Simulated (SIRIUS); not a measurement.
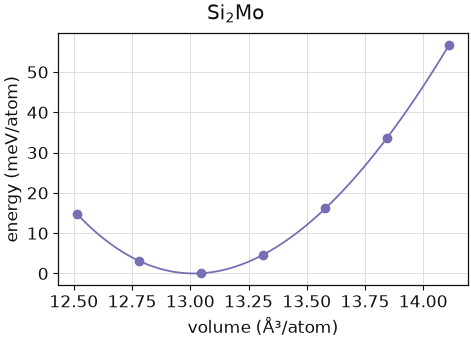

The figure shows the energy against volume for Si₂Mo, space group P6_222 (No. 180).

Cell as given: a = 4.585 Å, b = 4.585 Å, c = 6.580 Å, α = 90.00°, β = 90.00°, γ = 120.00°; 9 atoms.

How it was computed, with SIRIUS 7.12.0: all-electron LAPW DFT, no spin polarisation; energies at scaled volumes of the given cell, shape and fractions fixed, counted from the fit's minimum, third-order Birch-Murnaghan fit. Level: LDA.

- k mesh: 7×7×4
- occupations: Fermi–Dirac
- smearing width: 0.05 eV
- potentials: all electron FP LAPW
- program settings: basis apw+lo standard, gk cutoff 3.58 1/bohr, pw cutoff 20 1/bohr

**Give the fitted equation-of-state parameters.**

A third-order Birch–Murnaghan fit gives V0 = 13.02 Å³/atom, B0 = 228 GPa and B′ = 4.5.

Caveats: shape and atomic fractions are frozen while scaling, which makes layered, chain and framework solids too stiff.

Run time: the LDA equation of state behind this (9 atoms in its input) took 29 min (wall time) on 2 threads of Arm Neoverse V2. The host was shared with other jobs, which can slow a run.
